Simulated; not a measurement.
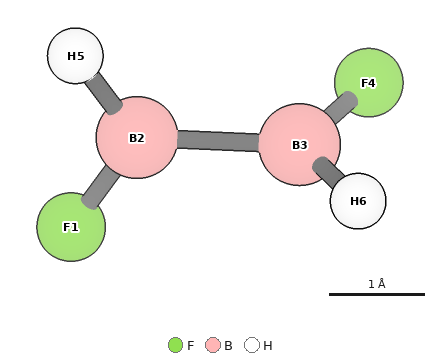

The structure (ball-and-stick view, seen at a tilt; atoms are numbered from 1 in the order of the input). Bond lengths as drawn: B–B 1.71 Å, B–F 1.33 Å and B–H 1.21 Å.

# Run report: B$_{2}$H$_{2}$F$_{2}$, single-point calculation

System: B$_{2}$H$_{2}$F$_{2}$, SMILES FBBF.
Method: RKS PBE-QIDH (frozen core)/def2-TZVPP.

The geometry comes from this level: PBE0-D4/def2-TZVP.

## Input
```yaml
crystal:
  periodic: [false, false, false]
  atoms:
    - {symbol: F, position_ang: [-0.955023, 0.783346, -1.439964]}
    - {symbol: B, position_ang: [-0.181318, 0.745228, -0.364026]}
    - {symbol: B, position_ang: [0.185410, -0.748878, 0.388530]}
    - {symbol: F, position_ang: [1.301657, -1.397157, 0.086142]}
    - {symbol: H, position_ang: [0.196236, 1.812925, 0.048714]}
    - {symbol: H, position_ang: [-0.504962, -1.259363, 1.234504]}
basis:
  gaussian: {orbitals: def2-TZVPP}
hamiltonian: {xc: {name: PBE-QIDH}}
```

Hardware: 2 threads of Arm Neoverse V2, 23 GiB of memory available, shared host.

Launched with:
```bash
dft run in.yaml --threads 2 --pin off --events-out ev --progress --plain --max-ram 4352MiB
```

## The program's output
```
Functional definition: PBE-QIDH
  name "PBE-QIDH"
  cite "Brémond, Sancho-García, Pérez-Jiménez & Adamo, J. Chem. Phys. 141, 031101 (2014) doi:10.1063/1.4890314"
  cite "Perdew, Burke & Ernzerhof, Phys. Rev. Lett. 77, 3865 (1996) doi:10.1103/PhysRevLett.77.3865"
  parameter a = 3^(-1/3)
  parameter c = 1/3
  exchange = (1 - a)*pbe_x + a*exact_x
  correlation = (1 - c)*pbe_c + c*(mp2_os + mp2_ss)
958 factors; integrals over basis functions are off by at most 6.5e-4 eV
mean field evaluation 1: about -6806.8502 eV, gradient 3.2e1 eV
mean field evaluation 2: about -6806.8483 eV, gradient 3.2e1 eV
mean field evaluation 4: about -6808.5117 eV, gradient 1.9e0 eV
mean field evaluation 8: about -6808.5242 eV, gradient 6.9e-2 eV
mean field evaluation 16: about -6808.5242 eV, gradient 2.1e-5 eV
mean field -6808.52421221 eV, -250.2086498152 hartree, gradient 3.1e-6 eV, S^2 0.000000; 0 other end points of the search recorded, 0 dependent functions left out
4 core orbitals not correlated: weight in the atoms' cores, before any rotation towards them, 1.000 or more for the frozen orbitals, at most 0.000 for the correlated occupied ones
reference -6808.52422322 eV, -250.2086502198 hartree; 11, 11 occupied and 137, 137 virtual orbitals, 958 factors
second order -20.74062069 eV of doubles, -0.00000000 eV of singles
Total energy: -6815.43776345 eV, -250.4627181370 hartree
```

## Results in brief

```tsv
quantity	value
outcome	converged
total energy	−6815.4378 eV
mean-field energy	−6808.5242 eV
SCF solution under orbital rotations	stable
wall time	2.4 s (CPU time 4.5 s)
peak memory	0.23 GiB
```
